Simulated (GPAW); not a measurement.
# Quasiparticle gap of LiHF2 (C2/m) in GPAW

Wanted: ground state, empty states, screening and self-energy for LiHF2 (C2/m).

Main program and level: GPAW 26.7.0; LDA and many-body steps on it, plane waves.

## 1. The structure

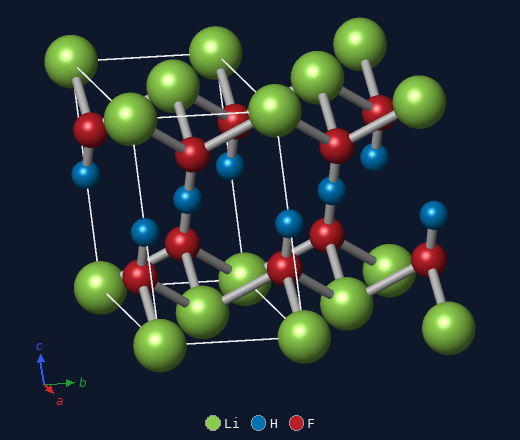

The starting structure, seen slightly off an axis (lithium green, hydrogen blue, fluorine red). 1×2×1 cells are drawn. This picture shows the conventional cell, with its axes. Some periodic images of atoms are drawn too.

Coordinates:

```
Li H F
1.0
     2.54750   -1.53490    0.00000
     2.54750    1.53490    0.00000
    -2.52694    0.00000    4.20152
Li H F
1 1 2
Direct
  0.00000 0.00000 0.00000
  0.00000 0.00000 0.50000
  0.20980 0.20980 0.75070
  0.79020 0.79020 0.24930
```

The cell and positions are those that the Materials Project relaxed with its own functionals (PBE, PBE+U or r2SCAN), kept fixed.

## 2. Ground state

This step: GPAW 26.7.0; DFT, LDA, plane waves, PAW.

The ground-state density comes first.

Input file run.py:

```python
import json
import numpy as np
from gpaw.mpi import world
from ase import Atoms
from gpaw import GPAW, PW, FermiDirac

atoms = Atoms(['Li', 'H', 'F', 'F'],
    cell=[[2.5474960000, -1.5348990000, 0.0000000000],
      [2.5474960000, 1.5348990000, 0.0000000000],
      [-2.5269440000, 0.0000000000, 4.2015200000]],
    scaled_positions=[[0.0000000000, 0.0000000000, 0.0000000000],
      [0.0000000000, 0.0000000000, 0.5000000000],
      [0.2098030000, 0.2098030000, 0.7507020000],
      [0.7901970000, 0.7901970000, 0.2492980000]],
    pbc=(True, True, True))
calc = GPAW(mode=PW(600),
    xc='LDA',
    kpts={'size': (10, 10, 6), 'gamma': True},
    occupations=FermiDirac(0.001),
    nbands=-8,
    convergence={'density': 1e-6, 'bands': -3},
    maxiter=100,
    txt='gs.txt')
atoms.calc = calc
res = {'energy': atoms.get_potential_energy()}
kpts = calc.get_ibz_k_points()
res['kpts'] = kpts
res['eigenvalues'] = [calc.get_eigenvalues(kpt=k) for k in range(len(kpts))]
res['n_electrons'] = calc.get_number_of_electrons()
calc.write('gs.gpw')

if world.rank == 0:
    with open('result.json', 'w') as f:
        json.dump(res, f, default=lambda x: x.tolist())
```

On the command line:

```console
$ mpirun -n 4 gpaw python run.py
```

Numbers of over 12 decimals in the logs are rounded to 6 here.

The log of the run:

```text
__  _  _
 | _ |_)|_||  |
 |__||  | ||/\| - 26.7.0

Input parameters:
  mode=PW(ecut=600.0),
  convergence={'density': 1e-06, 'bands': -3},
  kpts=MonkhorstPack(size=(10, 10, 6), gamma=True),
  maxiter=100,
  nbands=-8,
  occupations=Occupations(name='fermi-dirac', width=0.001, fixmagmom=False),
  xc=XC(name='LDA')
  [... matrices ...]
Diagonalizing LCAO Hamiltonian
Converting LCAO to pw mode

        F
       H
                  F
          Li

Atoms  # Å, Bohr magnetons
|   | symbol |         x |         y |        z |    initial magnetic moments |
| 0 |     Li |  0.000000 |  0.000000 | 0.000000 | ( 0.0000,  0.0000,  0.0000) |
| 1 |      H | -1.263472 |  0.000000 | 2.100760 | ( 0.0000,  0.0000,  0.0000) |
| 2 |      F | -0.828037 | -0.000000 | 3.154089 | ( 0.0000,  0.0000,  0.0000) |
| 3 |      F |  3.396085 |  0.000000 | 1.047431 | ( 0.0000,  0.0000,  0.0000) |

Unit cell  # Å
| periodic |         x |         y |        z |  lengths |     angles |
|      yes |  2.547496 | -1.534899 | 0.000000 | 2.974164 | 116.197186 |
|      yes |  2.547496 |  1.534899 | 0.000000 | 2.974164 | 116.197186 |
|      yes | -2.526944 |  0.000000 | 4.201520 | 4.902878 |  62.139005 |

Number of symmetries: 4
Symmetry operations  # r_c * U_cc + t_c -> r_c
|   | kind |            matrix            |
| 0 |  E   |  1, 0, 0,  0, 1, 0,  0, 0, 1 |
| 1 |  σ   |  0, 1, 0,  1, 0, 0,  0, 0, 1 |
| 2 |  C2  |  0,-1, 0, -1, 0, 0,  0, 0,-1 |
| 3 |  i   | -1, 0, 0,  0,-1, 0,  0, 0,-1 |

BZ-sampling:
  Number of BZ points: 600
  Number of IBZ points: 172

  Monkhorst-Pack size: [10, 10, 6]
  Monkhorst-Pack shift: [0.05, 0.05, 0.083333]

K-points  # in reciprocal-cell coordinates
|     |                                coordinates |     weight |
|   0 | (  0.00000000,   0.00000000,   0.00000000) | 0.00166667 |
|   1 | (  0.00000000,   0.00000000,   0.16666667) | 0.00333333 |
|   2 | (  0.00000000,   0.00000000,   0.33333333) | 0.00333333 |
|   3 | (  0.00000000,   0.00000000,   0.50000000) | 0.00166667 |
|   4 | (  0.10000000,  -0.10000000,   0.00000000) | 0.00333333 |
|   5 | (  0.10000000,  -0.10000000,   0.16666667) | 0.00666667 |
|   6 | (  0.10000000,  -0.10000000,   0.33333333) | 0.00666667 |
|   7 | (  0.10000000,  -0.10000000,   0.50000000) | 0.00333333 |
|   8 | (  0.10000000,   0.00000000,  -0.33333333) | 0.00666667 |
|   9 | (  0.10000000,   0.00000000,  -0.16666667) | 0.00666667 |
| ... |                                            |            |
| 171 | (  0.50000000,   0.50000000,   0.50000000) | 0.00166667 |

Plane wave coefficients: 1112
Cutoff: 600.0 eV

Spin-components: 1 (collinear spins)
Bands:           16
Projectors:      16
Spin-degeneracy: 2
Datatype:        complex128

  Storage: CPU
  Wave functions: 48_126_976 bytes (12_031_744 per core)
  Projectors: 72_190_464 bytes (18_047_616 per core)
  [... matrices ...]
Parallelization:
  kpt:    4
  domain: 1
  band:   1

Density:
  Valence electrons: 16.0
  Components: 1
  Grid points: [18 18 28]
  Charge: 0.0  # |e|

Potential:
  Grid points: [18 18 28]

species:
  Li:
    name:    Lithium
    Z:       3.0
    valence: 1
    core:    2
    charge:  0.0  # [|e|]
    compensation charges:
      type: gauss
      rc: 0.33  # [Å]
      lmax: 2
    cutoffs:
      filter: 1.91  # [Å]
      core: 2.55  # [Å]
    projectors
    | kind |    occ | energy [eV] | rcut [Å] |
    |   2s |  1.000 |      -2.874 |    1.058 |
    |   2p |  0.000 |      -1.126 |    1.058 |
    |    s |        |      24.338 |    1.058 |

    Using partial waves for Li as LCAO basis

  H:
    name:    Hydrogen
    Z:       1.0
    valence: 1
    core:    0
    charge:  0.0  # [|e|]
    compensation charges:
      type: gauss
      rc: 0.15  # [Å]
      lmax: 2
    cutoffs:
      filter: 0.85  # [Å]
      core: 0.53  # [Å]
    projectors
    | kind |    occ | energy [eV] | rcut [Å] |
    |   1s |  1.000 |      -6.353 |    0.476 |
    |    s |        |      20.858 |    0.476 |
    |    p |        |       0.000 |    0.476 |

    Using partial waves for H as LCAO basis

  F:
    name:    Fluorine
    Z:       9.0
    valence: 7
    core:    2
    charge:  0.0  # [|e|]
    compensation charges:
      type: gauss
      rc: 0.20  # [Å]
      lmax: 2
    cutoffs:
      filter: 1.14  # [Å]
      core: 0.74  # [Å]
    projectors
    | kind |    occ | energy [eV] | rcut [Å] |
    |   2s |  2.000 |     -29.647 |    0.635 |
    |   2p |  5.000 |     -11.293 |    0.635 |
    |    s |        |      -2.435 |    0.635 |
    |    p |        |      15.918 |    0.635 |
    |    d |        |       0.000 |    0.635 |

    Using partial waves for F as LCAO basis

Reference energy: -5609.655338  # eV

eigensolver:
  PPCG
  Converge bands: -3
  niter=2

density mixing:
  MSR1-Mixer
  Pratt-step length: 0.05
  Maximum mixing coefficient: 0.75
  Old densities: 10
  SVD Regularization: 0.005
  Good broyden scale: 1.0
  Trust region scale: 1.0
  Backstep threshold: 4.0
  History deletion threshold: 6.0
  Fourier metric: weight=20.0, sigma=0.015

occupation numbers:
  Fermi-Dirac:
    width: 0.0010  # eV

poisson solver:
  ecut: 4800.0  # eV

xc functional:
  name: None

Initialization done in: 1.702 s

convergence criteria:
- Maximum integral of absolute [dens]ity change: 1e-06 electrons / valence electron
- Maximum [total energy] change in last 3 cyles: 0.0005 eV / valence electron
- Maximum integral of absolute [eigenst]ate change: 4e-08 eV^2 / valence electron
maximum number of iterations: 100

SCF iterations
|iter     |     time |      energy | eigst |  dens |
|iter:   1|  |  -20.207994 | +1.14 |       |
|iter:   2|  |  -20.052649 | +0.22 | -1.05 |
|iter:   3|  |  -19.541005 | -0.81 | -1.10 |
|iter:   4|  |  -19.535047 | -2.75 | -1.60 |
|iter:   5|  |  -19.535148c| -3.59 | -1.94 |
|iter:   6|  |  -19.535184c| -5.06 | -2.81 |
|iter:   7|  |  -19.535185c| -6.79 | -3.48 |
|iter:   8|  |  -19.535185c| -7.82c| -4.12 |
|iter:   9|  |  -19.535185c| -8.74c| -5.32 |
|iter:  10|  |  -19.535185c| -9.80c| -5.89 |
|iter:  11|  |  -19.535185c|-10.49c| -6.66c|

Converged in 11 steps
SCF loop duration: 15.046 s (1.368 s/step)
Energy contributions relative to reference atoms: (reference = -5609.655338)
  [... matrices ...]
Energy contributions:
  Kinetic:          22.368795
  Coulomb:         -23.261402
  Zero:              0.400219
  External:          0.000000
  Xc:              -19.042798
  Entropy:          -0.000000
  Spinorbit:         0.000000
  ----------------------------
  Free energy:     -19.535185
  Extrapolated:    -19.535185

dipole moment: (-3.996865, -0.000000, -2.424279)  # |e|*Ang

Fermi level: 0.653
Eigenvalues  # (at kpt = [0.000, 0.000, 0.000])
| band index |      eig [eV] | occ [0-2] |
|          0 |       -23.237 |     2.000 |
|          1 |       -21.641 |     2.000 |
|          2 |        -7.994 |     2.000 |
|          3 |        -2.943 |     2.000 |
|          4 |        -2.912 |     2.000 |
|          5 |        -2.827 |     2.000 |
|          6 |        -2.793 |     2.000 |
|          7 |        -2.682 |     2.000 |
|          8 |         5.578 |     0.000 |
|          9 |         9.812 |     0.000 |
|         10 |        14.807 |     0.000 |
|         11 |        16.025 |     0.000 |
|         12 |        16.418 |     0.000 |
|         13 |        16.969 |     0.000 |
|         14 |        20.117 |     0.000 |
|         15 |        22.558 |     0.000 |

Gap: 8.152 eV
Transition (v -> c):
  (s=0, k=46, n=7, [0.20, 0.20, 0.33]) -> (s=0, k=0, n=8, [0.00, 0.00, 0.00])
Direct/indirect transitions are different
Direct gap: 8.260 eV
Transition at: (s=0, k=0, n=7, [0.00, 0.00, 0.00])
# Writing to gs.gpw (mode='')
  [... matrices ...]
```

Run time: 19 s. Hardware: 4 MPI ranks of Arm Neoverse V1, shared host; peak memory 0.68 GiB.

This step gave:

```
total energy               : -19.54 eV
gap                        : 8.152 eV
k of the valence top       : 0.2, 0.2, 0.3333
k of the conduction bottom : 0, 0, 0
least direct gap           : 8.260 eV
```

The gap is indirect, with the least direct gap 0.11 eV higher.

## 3. Bands along the symmetry lines

Levels along a band path, at the cheap level, show where the edges lie and whether the meshes to come will hold them.

Input file run.py:

```python
import json
import numpy as np
from gpaw.mpi import world
from gpaw import GPAW

path = [[0.000000, 0.000000, 0.000000],
    [-0.046698, 0.046698, 0.000000],
    [-0.093396, 0.093396, 0.000000],
    [-0.140094, 0.140094, 0.000000],
    [-0.186792, 0.186792, 0.000000],
    [-0.233490, 0.233490, 0.000000],
    [-0.280188, 0.280188, 0.000000],
    [-0.326886, 0.326886, 0.000000],
    [-0.373584, 0.373584, -0.000000],
    [-0.626416, -0.373584, 0.000000],
    [-0.610614, -0.389386, 0.000000],
    [-0.594812, -0.405188, 0.000000],
    [-0.579010, -0.420990, 0.000000],
    [-0.563208, -0.436792, 0.000000],
    [-0.547406, -0.452594, 0.000000],
    [-0.531604, -0.468396, 0.000000],
    [-0.515802, -0.484198, 0.000000],
    [-0.500000, -0.500000, 0.000000],
    [-0.437500, -0.437500, 0.000000],
    [-0.375000, -0.375000, 0.000000],
    [-0.312500, -0.312500, 0.000000],
    [-0.250000, -0.250000, 0.000000],
    [-0.187500, -0.187500, 0.000000],
    [-0.125000, -0.125000, 0.000000],
    [-0.062500, -0.062500, 0.000000],
    [0.000000, 0.000000, 0.000000],
    [-0.062500, -0.062500, 0.062500],
    [-0.125000, -0.125000, 0.125000],
    [-0.187500, -0.187500, 0.187500],
    [-0.250000, -0.250000, 0.250000],
    [-0.312500, -0.312500, 0.312500],
    [-0.375000, -0.375000, 0.375000],
    [-0.437500, -0.437500, 0.437500],
    [-0.500000, -0.500000, 0.500000],
    [-0.524076, -0.475924, 0.500000],
    [-0.548152, -0.451848, 0.500000],
    [-0.572228, -0.427772, 0.500000],
    [-0.596304, -0.403696, 0.500000],
    [-0.620379, -0.379621, 0.500000],
    [-0.644455, -0.355545, 0.500000],
    [-0.668531, -0.331469, 0.500000],
    [-0.692607, -0.307393, 0.500000],
    [-0.307393, 0.307393, 0.500000],
    [-0.268969, 0.268969, 0.500000],
    [-0.230545, 0.230545, 0.500000],
    [-0.192121, 0.192121, 0.500000],
    [-0.153696, 0.153696, 0.500000],
    [-0.115272, 0.115272, 0.500000],
    [-0.076848, 0.076848, 0.500000],
    [-0.038424, 0.038424, 0.500000],
    [0.000000, 0.000000, 0.500000],
    [0.000000, 0.000000, 0.437500],
    [0.000000, 0.000000, 0.375000],
    [0.000000, 0.000000, 0.312500],
    [0.000000, 0.000000, 0.250000],
    [0.000000, 0.000000, 0.187500],
    [0.000000, 0.000000, 0.125000],
    [0.000000, 0.000000, 0.062500],
    [0.000000, 0.000000, 0.000000],
    [-0.500000, 0.000000, 0.500000],
    [-0.437500, 0.000000, 0.437500],
    [-0.375000, 0.000000, 0.375000],
    [-0.312500, 0.000000, 0.312500],
    [-0.250000, 0.000000, 0.250000],
    [-0.187500, 0.000000, 0.187500],
    [-0.125000, 0.000000, 0.125000],
    [-0.062500, 0.000000, 0.062500],
    [0.000000, 0.000000, 0.000000],
    [-0.062500, 0.000000, 0.000000],
    [-0.125000, 0.000000, 0.000000],
    [-0.187500, 0.000000, 0.000000],
    [-0.250000, 0.000000, 0.000000],
    [-0.312500, 0.000000, 0.000000],
    [-0.375000, 0.000000, 0.000000],
    [-0.437500, 0.000000, 0.000000],
    [-0.500000, 0.000000, -0.000000]]
calc = GPAW('gs.gpw').fixed_density(kpts=path,
    symmetry='off',
    nbands=18,
    convergence={'bands': 14},
    txt='bands.txt')
res = {}
kpts = calc.get_ibz_k_points()
res['kpts'] = kpts
res['eigenvalues'] = [calc.get_eigenvalues(kpt=k) for k in range(len(kpts))]
res['n_electrons'] = calc.get_number_of_electrons()

if world.rank == 0:
    with open('result.json', 'w') as f:
        json.dump(res, f, default=lambda x: x.tolist())
```

On the command line:

```console
$ mpirun -n 4 gpaw python run.py
```

The log of the run:

```text
Diagonalizing LCAO Hamiltonian
Converting LCAO to pw mode
convergence criteria:
- Maximum integral of absolute [eigenst]ate change: 4e-08 eV^2 / valence electron
maximum number of iterations: 100

SCF iterations
|iter     |     time |      energy | eigst |  dens |
|iter:   1|  |             | +1.85 |       |
|iter:   2|  |             | +0.57 |       |
|iter:   3|  |             | -1.30 |       |
|iter:   4|  |             | -2.90 |       |
|iter:   5|  |             | -4.39 |       |
|iter:   6|  |             | -5.77 |       |
|iter:   7|  |             | -7.15 |       |
|iter:   8|  |             | -8.26c|       |
SCF steps: 8
  __  _  _
 | _ |_)|_||  |
 |__||  | ||/\| - 26.7.0

Input parameters:
  mode=PW(ecut=600.0),
  convergence={'bands': 14},
  gpts=array([18, 18, 28]),
  kpts=KPoints(kpts=array([[ 0.      ,  0.      ,  0.      ],
         [-0.046698,  0.046698,  0.      ],
         [-0.093396,  0.093396,  0.      ],
         [-0.140094,  0.140094,  0.      ],
[...]
[-0.23349 ,  0.23349 ,  0.      ],
[...]
[-0.57901 , -0.42099 ,  0.      ],
[...]
[-0.5     , -0.5     ,  0.      ],
[...]
[ 0.      ,  0.      ,  0.      ],
[...]
[-0.076848,  0.076848,  0.5     ],
         [-0.038424,  0.038424,  0.5     ],
         [ 0.      ,  0.      ,  0.5     ],
         [ 0.      ,  0.      ,  0.4375  ],
[...]
[ 0.      ,  0.      ,  0.      ],
[...]
[ 0.      ,  0.      ,  0.      ],
[...]
[-0.375   ,  0.      ,  0.      ],
         [-0.4375  ,  0.      ,  0.      ],
         [-0.5     ,  0.      , -0.      ]])),
  maxiter=100,
  nbands=18,
  occupations=Occupations(name='fermi-dirac', width=0.001, fixmagmom=False),
  parallel={},
  symmetry=Symmetry(point_group=False, time_reversal=False),
  xc=XC(name='LDA')
  [... matrices ...]
timing:  # [seconds]
  Total: 0.029  # ━━━━━━━━━━━━━━━━━━━━━━━━━━━━━━━━━━━━━━━━━━━━━━━━━━━━━━━━━━━
```

Wall time 8.4 s (4 MPI ranks); peak memory 0.67 GiB; 33 s of CPU time.

Numbers from this step:

| Item | Value |
| --- | --- |
| gap | 8.168 eV |
| k of the valence top | 0, 0, 0.5 |
| k of the conduction bottom | 0, 0, 0 |
| least direct gap | 8.260 eV |

The gap is 8.168 eV, +0.017 eV from the run before at this level.

The electronic bands at the labelled points (eV, zero at the top of the highest filled band; v1 is the highest filled band, c1 the lowest empty one):

| point | v4 | v3 | v2 | v1 | c1 | c2 | c3 | c4 |
| --- | --- | --- | --- | --- | --- | --- | --- | --- |
| Γ | -0.32 | -0.24 | -0.20 | -0.09 | 8.17 | 12.40 | 17.40 | 18.62 |
| C | -1.63 | -0.87 | -0.61 | -0.30 | 13.80 | 13.93 | 14.53 | 15.10 |
| jump to C2 | -1.63 | -0.87 | -0.61 | -0.30 | 13.80 | 13.93 | 14.53 | 15.10 |
| Y2 | -1.27 | -0.70 | -0.64 | -0.06 | 12.66 | 13.84 | 14.93 | 15.52 |
| Γ | -0.32 | -0.24 | -0.20 | -0.09 | 8.17 | 12.40 | 17.40 | 18.62 |
| M2 | -1.59 | -0.73 | -0.70 | -0.66 | 11.89 | 14.43 | 16.02 | 17.22 |
| D | -1.75 | -1.67 | -0.73 | -0.35 | 13.95 | 14.23 | 14.43 | 15.85 |
| jump to D2 | -1.75 | -1.67 | -0.73 | -0.35 | 13.95 | 14.23 | 14.43 | 15.85 |
| A | -0.53 | -0.41 | -0.12 | 0.00 | 9.29 | 12.06 | 16.95 | 18.81 |
| Γ | -0.32 | -0.24 | -0.20 | -0.09 | 8.17 | 12.40 | 17.40 | 18.62 |
| jump to L2 | -1.01 | -0.63 | -0.38 | -0.29 | 11.34 | 13.89 | 15.66 | 17.03 |
| Γ | -0.32 | -0.24 | -0.20 | -0.09 | 8.17 | 12.40 | 17.40 | 18.62 |
| V2 | -1.50 | -1.14 | -0.94 | -0.14 | 13.15 | 14.12 | 14.51 | 16.82 |

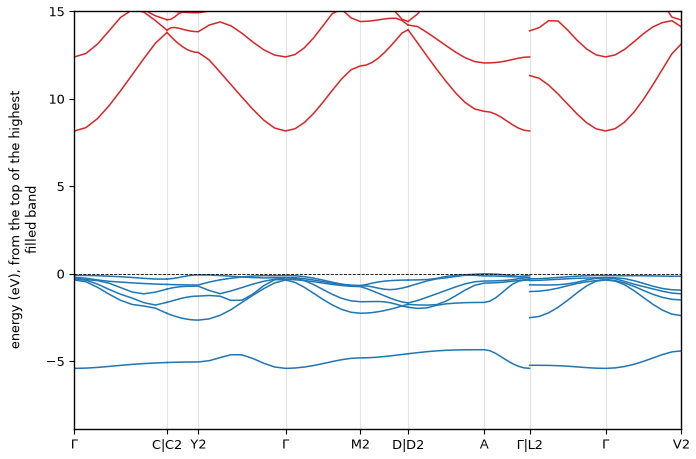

Electronic bands along the path; lines of filled and empty bands in two colours.

## 4. Empty states on the mesh, 4×4×2 mesh, 120 bands

The sums over transitions need many empty states on a uniform mesh; this step solves for them.

Input file run.py:

```python
import json
import numpy as np
from gpaw.mpi import world
from gpaw import GPAW

calc = GPAW('gs.gpw').fixed_density(kpts={'size': (4, 4, 2), 'gamma': True},
    parallel={'domain': 1, 'band': 1},
    txt='nscf.txt')
calc.diagonalize_full_hamiltonian(nbands=120)
calc.write('full.gpw', mode='all')
res = {}
kpts = calc.get_ibz_k_points()
res['kpts'] = kpts
res['eigenvalues'] = [calc.get_eigenvalues(kpt=k) for k in range(len(kpts))]
res['n_electrons'] = calc.get_number_of_electrons()

if world.rank == 0:
    with open('result.json', 'w') as f:
        json.dump(res, f, default=lambda x: x.tolist())
```

On the command line:

```console
$ mpirun -n 4 gpaw python run.py
```

The log of the run:

```text
Diagonalizing LCAO Hamiltonian
Converting LCAO to pw mode
convergence criteria:
- Maximum integral of absolute [eigenst]ate change: 4e-08 eV^2 / valence electron
maximum number of iterations: 100

SCF iterations
|iter     |     time |      energy | eigst |  dens |
|iter:   1|  |             | +1.16 |       |
|iter:   2|  |             | +0.43 |       |
|iter:   3|  |             | -0.67 |       |
|iter:   4|  |             | -2.07 |       |
|iter:   5|  |             | -3.63 |       |
|iter:   6|  |             | -5.13 |       |
|iter:   7|  |             | -6.94 |       |
|iter:   8|  |             | -8.11c|       |
SCF steps: 8
  __  _  _
 | _ |_)|_||  |
 |__||  | ||/\| - 26.7.0

Input parameters:
  mode=PW(ecut=600.0),
  convergence={'density': 1e-06, 'bands': -3},
  gpts=array([18, 18, 28]),
  kpts=MonkhorstPack(size=(4, 4, 2), gamma=True),
  maxiter=100,
  nbands=16,
  occupations=Occupations(name='fermi-dirac', width=0.001, fixmagmom=False),
  parallel={'domain': 1, 'band': 1},
  xc=XC(name='LDA')
Matrix size: 1093x1093
# Writing to full.gpw (mode='all')
  [... matrices ...]

timing:  # [seconds]
  Total: 8.161  # ━━━━━━━━━━━━━━━━━━━━━━━━━━━━━━━━━━━━━━━━━━━━━━━━━━━━━━━━━━━
```

Run time: 12 s. Hardware: 4 MPI ranks; peak memory 1.1 GiB; 48 s of CPU time.

This step gave:

```yaml
gap: 8.168 eV
k_of_the_valence_top: 0, 0, 0.5
k_of_the_conduction_bottom: 0, 0, 0
least_direct_gap: 8.260 eV
k_points_computed: 14
lowest_point_of_the_top_converged_band_above_the_valence_top: 127.1319 eV
```

On this mesh the gap is 8.168 eV.

[end of part 1 of 2]

[Paths, hosts, dates, memory and timing lines, banners, echoed tables and standing remarks are left out of the program output.]

[Logs are printed without paths, hosts, clocks, repeated set-up lines and the standing remarks that a program may print on its own settings, such as how far it seeks lower states.]

[Runs of the session that timed out or met a known fault of the program may be left out.]

[Hosts, paths, dates, database ids (printed as entryN), source tags and the programs' standing remarks are cut or masked in the printed files.]
